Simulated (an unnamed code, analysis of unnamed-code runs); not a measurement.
# V_S (site 1) in SrAl2S4 (Cccm), charge +1, part 2 of 2

Wanted: the geometry of V_S (site 1) at charge +1 in SrAl2S4 (Cccm), and the states that it brings. We take a cell of 56 host atoms with 1 S taken out.

unnamed code; plane-wave PAW DFT, PBEsol; relaxation and single points of a defect supercell at fixed charge in a uniform background.

So far: The structure; Relaxing the atoms, PBEsol.

## Step 2: Relaxing the atoms, PBEsol (continued)

Level of this step: plane-wave PAW DFT, PBEsol; relaxation of all atoms of a defect supercell at fixed charge in a uniform background (unnamed code).

Step by step:

| step | energy less that of the first step (eV) | largest force component (eV/Å) |
| --- | --- | --- |
| 1 | 0.0000 | 1.0858 |
| 2 | -0.6284 | 0.5482 |
| 3 | -0.7795 | 0.1053 |
| 4 | -0.7856 | 0.0633 |
| 5 | -0.7880 | 0.0215 |
| 6 | -0.7891 | 0.0238 |
| 7 | -0.7948 | 0.1001 |
| 8 | -0.8299 | 0.2864 |
| 9 | -0.9074 | 0.3543 |
| 10 | -0.9743 | 0.2204 |
| 11 | -0.9918 | 0.1411 |
| 12 | -0.9961 | 0.0615 |
| 13 | -0.9965 | 0.0122 |
| 14 | -0.9967 | 0.0061 |

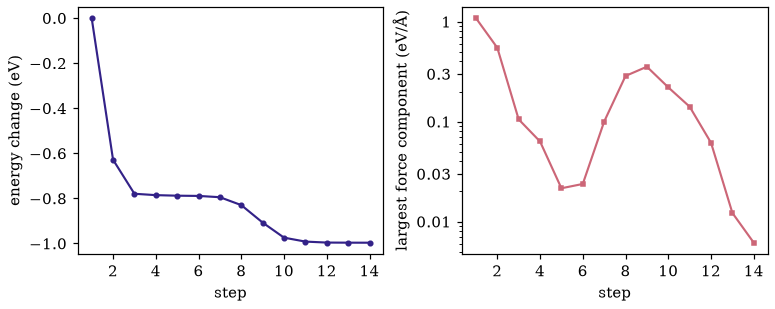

Energy and largest force along the relaxation.

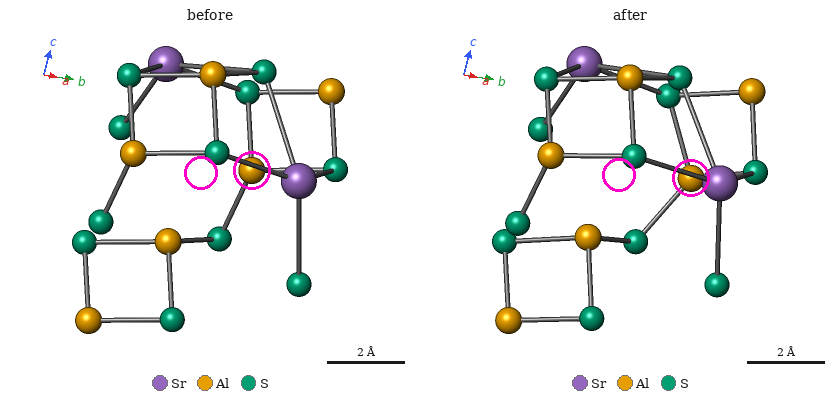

Before and after: the atoms that start within 5 Å of the centre. Al10, which moves most, is ringed if it is among them. A ring with no atom in it marks the empty centre.

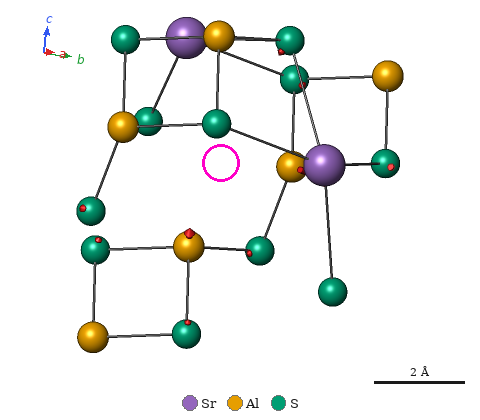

Displacements in the relaxation from the typed sites near the centre, exaggerated, the mean shift taken out; the longest in the cell stands for 1.13 Å. A ring marks the centre wherever it is empty.

The atoms that moved most (Å, from the sites as typed, ahead of the random displacement, the mean shift of all atoms taken out):

| atom | dx | dy | dz | length |
| --- | --- | --- | --- | --- |
| Al10 | 0.480 | -1.027 | 0.000 | 1.134 |
| Al13 | 0.096 | 0.210 | 0.000 | 0.230 |
| S27 | -0.152 | 0.090 | 0.000 | 0.176 |
| Al15 | -0.134 | 0.006 | 0.000 | 0.134 |
| S29 | -0.123 | -0.045 | 0.000 | 0.131 |
| Sr4 | 0.101 | 0.027 | 0.073 | 0.128 |
| Sr8 | 0.101 | 0.027 | -0.073 | 0.127 |
| S55 | 0.030 | -0.107 | 0.016 | 0.113 |

The largest force component ends at 0.0061 eV/Å, within the tolerance of 0.01 eV/Å. The energy fell by 1.00 eV, counted from the randomly displaced start.

Neighbours of the ideal centre at the end:

```
atom  distance (Å)
Al13         2.033
 Sr6         3.129
 Sr2         3.137
 S29         3.143
 S28         3.373
Al10         3.409
 S30         3.713
Al12         3.760
 S55         3.809
 S45         3.812
```

## Step 3: Single point

This run also reports how far each state near the gap is spread, and the spin density at the nuclei.

File qp1_M1.point/input.yaml:

```yaml
crystal:
  checkpoint: "../qp1_M1.relax_smeared.run"
  host: checkpoint
total_charge: 1
basis:
  ecutwfc: 420
  xc_grid: 2
hamiltonian:
  xc: pbesol
kpoints:
  mp_grid: { grid: [1, 1, 1] }
magnetization:
  spin_polarized: true
  initial_magnetization: 1
  spin_locking: { lock_magnetization: hard }
scf:
  occupations: { method: fermi_dirac, width: 0.01 }
  max_iter: 60
output:
  forces: true
  eigenvalues: true
  charged_corrections:
    epsilon: [5.15, 4.65, 4.64]
    static_epsilon: [9.32, 8.46, 7.92]
    defect_position: [0.323636, 0.676364, 0.591067]
  eigenstates: { localisation: true }
  populations: true
  efg: {}
checkpoint:
  read: "../qp1_M1.relax_smeared.run"
  write: "../qp1_M1.point.run"
  compress: false
  write_wavefunctions: false
  write_every: 100000
```

Run with:

```console
$ dft run input.yaml --threads 4 --pin off --max-ram 7536MiB --backend cpu --events-out ev --progress --plain --runs-dir out
```

Numbers of over 12 decimals in the logs are rounded to 6 here.

Log:

```text
[...]
crystal.checkpoint: the structure is that of <dir>, a `relax` run, at its step 14: its result, under pbesol at a charge of 1 e; 55 atoms read, 0 with a starting moment; crystal.structure_sha256 for this input is
Sr: output.efg is read without spin–orbit coupling, which moves field gradients at and beside such atoms by some per cent and up to a factor of two; PAW files take it under magnetization.noncollinear and magnetization.spin_orbit
[...]
Crystal: 55 atoms, lattice volume = 1277.713 Å³
Basis set: ecut = 420 eV, 24919 PW (Γ), exchange–correlation on 200×162×160 points (8 copies of the dense FFT grid, shifted against one another)
Bands: 212, of which v1, the nominal top of the filled ones, is band 157 counted from 1 (156 counted from 0)
Symmetry: 1 space group operations
[...]
k-points: 1
[...]
Starting moments: Σ|m| = 1 μB on 55 of 55 sites; this step starts from the density that it was given
[...]
SCF iter   1: F=—  HF=-63846.909943 eV  |F-HF|=—  |Δ(HF+E_count)|=         —  Δρ=5.56e-7 (↑5.56e-7 ↓5.46e-7)  dr2=2.13e-8  dr2_m=9.89e-11  M=1.000 μB ∫|m|=1.045 μB  β_m=0.30  ethr=2.16e-11  ⟨swp⟩=6.0  Hψ=1048  notcnv=0
[...]
SCF iter   2: F=-63846.909943 eV  HF=-63846.909943 eV  |F-HF|=1.33e-8  |Δ(HF+E_count)|=   6.96e-9  Δρ=4.22e-7 (↑4.22e-7 ↓4.12e-7)  dr2=1.28e-8  dr2_m=5.74e-11  M=1.000 μB ∫|m|=1.045 μB  ethr=6.82e-12  ⟨swp⟩=2.0  Hψ=728  notcnv=0
SCF 1 converged in 2 iterations: F = -63846.909943 eV  dr2 = 1.28e-8
[...]
SCF converged after 2 iterations
Magnetization: 1.0000 μB (157.0000 up, 156.0000 down)
Absolute magnetization: 1.0470 μB (∫|ρ↑−ρ↓|, with the PAW one-centre terms)
[...]
Per-site moments (μB) at R_I (Å): [(0.000721166, 1.256198), (0.00454058, 1.235657), (0.000308288, 1.261892), [... 52 left out ...]
Free energy (F): -63846.909943 eV
[...]
Internal energy: -63846.909943 eV  (E = F + TS)
E sigma→0 (E₀):  -63846.909943 eV
Fermi energy:    6.191628 (↑ 6.711205, ↓ 5.550484) eV
[...]
--- Forces (eV/Å), atoms counted from 1 ---
  atom   1  Sr     0.00115572    -0.00060041    -0.00107891
  atom   2  Sr     0.00011879     0.00108583    -0.00014363
  [... 3 atoms left out ...]
  atom   6  Sr     0.00097090     0.00097153    -0.00073526
  [... 3 atoms left out ...]
  atom  10  Al    -0.00614562    -0.00408068    -0.00026042
  [... 1 atom left out ...]
  atom  12  Al     0.00606875     0.00092054     0.00020946
  atom  13  Al     0.00017731    -0.00032337     0.00025384
  [... 14 atoms left out ...]
  atom  28  S     -0.00084467     0.00237201    -0.00041313
  atom  29  S      0.00022571    -0.00446711     0.00006871
  atom  30  S      0.00020578     0.00519360     0.00008858
  [... 14 atoms left out ...]
  atom  45  S     -0.00216982    -0.00036584    -0.00566442
  [... 9 atoms left out ...]
  atom  55  S     -0.00290875    -0.00033952     0.00583285
  max |Σ_I F_I| component: 1.87e-5 eV/Å
--- PAW observables at the nuclei: V_zz in 10²¹ V/m², potentials from the cell's mean, atoms counted from 1 ---
  [... 2 lines on atoms farther from the defect left out ...]
  atom   2  Sr V_zz =    +4.346593   η = 0.8341   by run symmetry: allowed
            electrostatic potential = -5505.809167 V   contact ρ = 400380.239790 e/Å³   contact ρ_s (e/Å³): all electrons +0.125418, valence +0.124833
  [... 6 lines on atoms farther from the defect left out ...]
  atom   6  Sr V_zz =    +4.346145   η = 0.8348   by run symmetry: allowed
[...]
atom  10  Al V_zz =    +3.909426   η = 0.5844   by run symmetry: allowed
[...]
atom  12  Al V_zz =    +3.219651   η = 0.5223   by run symmetry: allowed
[...]
atom  13  Al V_zz =    +1.000277   η = 0.4553   by run symmetry: allowed
[...]
atom  28  S  V_zz =    -6.870834   η = 0.6683   by run symmetry: allowed
[...]
atom  29  S  V_zz =    -5.502540   η = 0.5286   by run symmetry: allowed
[...]
atom  30  S  V_zz =    -6.236764   η = 0.3029   by run symmetry: allowed
[...]
atom  45  S  V_zz =    -5.542215   η = 0.2559   by run symmetry: allowed
[...]
atom  55  S  V_zz =    -5.542263   η = 0.2560   by run symmetry: allowed
[...]
F Makov-Payne    = n/a  (the rows are of the electrons' constant alone; dft place-levels tells what screens the charge)
[...]
--- Band table (eV) ---
[...]
--- Löwdin populations: 55 sites ---
  site symbol       q [e]    m [muB]
     0     Sr      8.3144     0.0063
     1     Sr      8.3132     0.0144
  [... 3 atoms left out ...]
     5     Sr      8.3132     0.0145
  [... 3 atoms left out ...]
     9     Al      2.4201     0.0034
  [... 1 atom left out ...]
    11     Al      2.4312     0.0041
    12     Al      2.7124     0.7045
  [... 14 atoms left out ...]
    27      S      6.5337     0.0721
    28      S      6.6022     0.0015
    29      S      6.5362     0.0032
  [... 14 atoms left out ...]
    44      S      6.5475    -0.0001
  [... 9 atoms left out ...]
    54      S      6.5475    -0.0001
  spilling = 0.012270 (of n_electrons = 313.000000)
```

It took 14 s on 4 threads of Arm Neoverse V2, shared host; peak memory 1.9 GiB.

From eigenstates.tsv, first k-point; energies on the run's zero. The participation number counts the atoms that a state is spread over, of 55; bands count from 0.

```
spin  band  energy (eV)  occupation  participation  largest share on  share
down   150        3.912        1.00           28.5               S26   0.09
down   151        4.093        1.00           30.6               S25   0.07
down   152        4.135        1.00           32.4               S39   0.05
down   153        4.193        1.00           29.3               S42   0.05
down   154        4.225        1.00           28.6               S46   0.07
down   155        4.335        1.00           19.0               S37   0.07
down   156        6.766        0.00            4.4              Al13   0.46
down   157        7.818        0.00           12.2              Al12   0.17
down   158        8.122        0.00           39.5               Sr2   0.05
down   159        8.207        0.00           38.7              Al15   0.06
down   160        8.366        0.00           42.4               Al9   0.05
  up   151        4.087        1.00           31.2               S25   0.07
  up   152        4.131        1.00           31.9               S39   0.05
  up   153        4.189        1.00           33.5               S42   0.05
  up   154        4.219        1.00           32.8               S46   0.05
  up   155        4.333        1.00           19.0               S37   0.07
  up   156        5.617        1.00            3.5              Al13   0.52
  up   157        7.805        0.00           12.1              Al12   0.17
  up   158        8.112        0.00           39.3               Sr2   0.05
  up   159        8.197        0.00           36.8              Al15   0.07
  up   160        8.300        0.00           41.5               Al9   0.06
  up   161        8.390        0.00           25.9              Al10   0.12
```

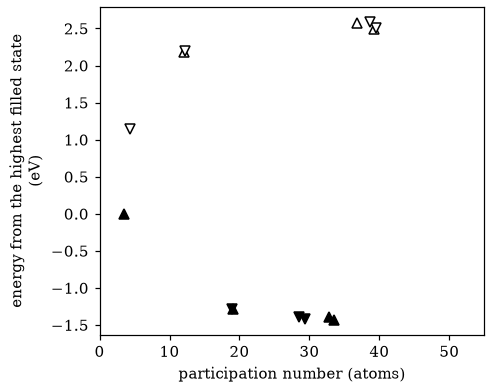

States next to the filling edge at the first k-point: energy against spread. Filled marks are occupied, open marks empty; triangles up and down are the spins.

Under PBEsol at the zone centre alone, the highest filled state is spin up, spread over 3 of 55 atoms, and the lowest empty one, 1.15 eV above it, is spin down, spread over 4 of 55 atoms.

Löwdin populations of the atoms near the centre, and their excess over far atoms of the same element, which can also hold differences between inequivalent host sites (the log counts sites from 0):

```
atom  distance from the centre (Å)  electrons  excess
Al13                          2.03      2.712   0.265
 Sr6                          3.13      8.313   0.006
 Sr2                          3.14      8.313   0.006
 S29                          3.14      6.602   0.042
 S28                          3.37      6.534  -0.026
Al10                          3.41      2.420  -0.027
 S30                          3.71      6.536  -0.024
Al12                          3.76      2.431  -0.016
```

The largest moments in the atoms' spheres: Al13 0.14, S28 0.05, S52 0.03, S46 0.03, Sr6 0.00, Sr2 0.00 μB.

Contact couplings A = (2/3) μ0 ge μB gN μN ρs / (2S h), for each element's most abundant magnetic isotope:

| atom | isotope | distance from the centre (Å) | contact spin density (e/Å³) | A (MHz) |
| --- | --- | --- | --- | --- |
| Al13 | 27Al | 2.03 | 4.90 | 847.2 |
| S46 | 33S | 3.82 | 0.263 | 13.4 |
| S52 | 33S | 3.82 | 0.263 | 13.4 |
| S28 | 33S | 3.37 | 0.258 | 13.1 |
| Al11 | 27Al | 4.83 | 0.0745 | 12.9 |
| S31 | 33S | 6.70 | 0.211 | 10.8 |
| Al15 | 27Al | 5.91 | 0.0538 | 9.3 |
| S30 | 33S | 3.71 | 0.147 | 7.5 |
| Al22 | 27Al | 5.64 | 0.0393 | 6.8 |
| Al23 | 27Al | 5.65 | 0.0393 | 6.8 |

From the caveats of place-levels on the PBEsol run of this state at the zone centre alone, each cut to its opening words:

- charge +1 (1 μB): its only k-point is the zone centre, where a defect's energies can be off by tenths of an eV or more
- charge +1 (1 μB): its alignment with the host at atomic sites is doubtful: the mean over the far sites moves by -0.0973 eV from their farther parts to their nearer, more than [...]
- charge +1 (1 μB): the far atoms show a dipole or second moment of the defect's charge, for which the correction takes or leaves out 0.539 eV: further moments aren't read, and [...]
- charge +1 (1 μB): its displacements don't fall off away from the defect: farther atoms stand 0.061 Å off the host's places
- charge +1 (1 μB): flagged: stability check not made

## Step 4: What came out

```yaml
charge: +1
total_moment: 1.00 μB, locked in the input
energy_gained_in_the_first_finished_relaxation_of_this_state_as_set_up: 1.00 eV, from the randomly displaced start
largest_displacement_from_the_ideal_sites: 1.13 Å
atoms_nearest_to_the_centre: Al 2.03, Sr 3.13, Sr 3.14, S 3.14, S 3.37, Al 3.41 Å
correction_by_place_levels_image_charge_and_alignment_pbesol: 0.02 eV
highest_filled_state_at_the_first_k_point: spin up, spread over 3 of 55 atoms
lowest_empty_state_at_the_first_k_point: 1.15 eV above it, spin down, spread over 4 of 55 atoms
largest_contact_hyperfine_coupling: 847 MHz (27Al, Al13)
```

At charge +1 the cell relaxes by 1.00 eV from its start (a figure that depends in part on that start) in its first finished relaxation; after the last one (PBEsol) atoms stand up to 1.13 Å from the ideal sites; at the first k-point the highest filled state is spread over 3 of 55 atoms and the lowest empty one lies 1.15 eV above it. place-levels (PBEsol) holds charge +1 at 1 μB, and puts (+2/+1) at 1.16 eV and (+1/0) at 1.26 eV above the valence top, with a gap of 3.80 eV. The energy fell by 0.997 eV from the randomly displaced start; against the sites as typed, Al10 ends farthest off, by 1.13 Å, once the mean shift is taken out. Against a neutral run at the same places, place-levels reads the difference in charge as narrow (1.27 Å where it is widest against the cell, wide from 1.60 Å); the carrier so read can be that of either run. What this leaves open: sampling at the zone centre alone can move energies of charged and open-shell states by tenths of an eV or more in cells of this size; PBEsol makes the gap too small and tends to spread out bound carriers.

[Logs are printed without paths, hosts, clocks, repeated set-up lines and the standing remarks that a program may print on its own settings, such as how far it seeks lower states.]

[Hosts, paths, dates, database ids (printed as entryN), source tags and the programs' standing remarks are cut or masked in the printed files.]

[A defect's name tells the site on which it was built; relaxed atoms can leave that site.]

[For some hosts the program warned that the k-mesh of the response run may be too coarse for force constants and the static dielectric constant; such warnings are not shown here.]
